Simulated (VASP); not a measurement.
# CeO₂: zone-centre modes as displacements

Cerianite (CeO₂) in the cubic space group Fm3̄m. The arrows show how the atoms move in two of the vibrations at the zone centre; half a period later all arrows turn round. Modes computed with PBEsol+D3(BJ)+U in VASP (8 × 8 × 8 k-points), at the computed lattice constants.

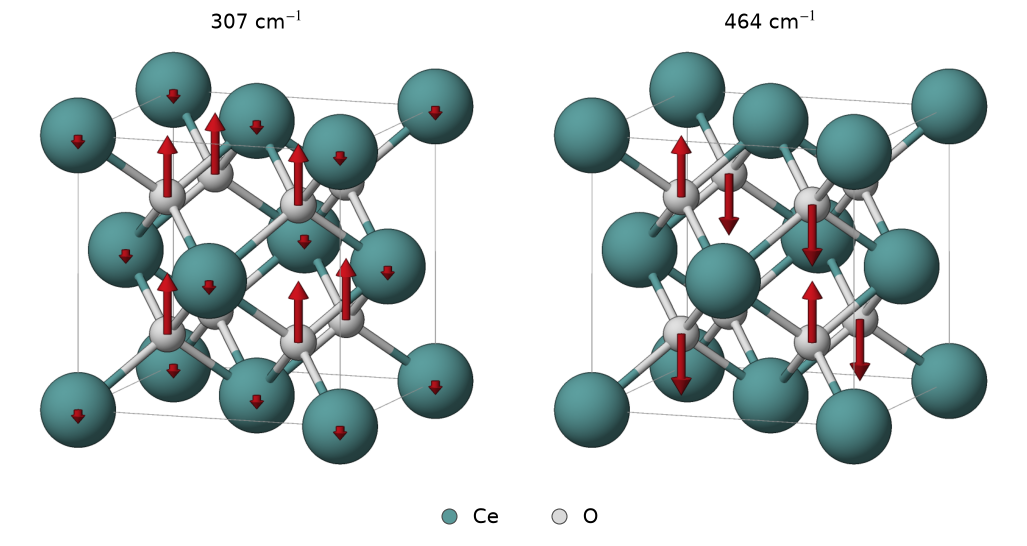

The mode at 307 cm⁻¹ is threefold, so the motion can also point elsewhere; in it O has 81 % of the kinetic energy. The mode at 464 cm⁻¹ is threefold, so the motion can also point elsewhere; in it the Ce atom stays at rest and the O atoms move.

The run is spin-polarised.

Run time: 6.2 min on 2 MPI ranks of Intel Xeon Platinum 8488C (Sapphire Rapids), shared host (VASP, finite displacements, PBEsol+U+D3(BJ), spin-polarised, CeO2, 3 atoms, k-mesh 8×8×8, cutoff 520 eV).
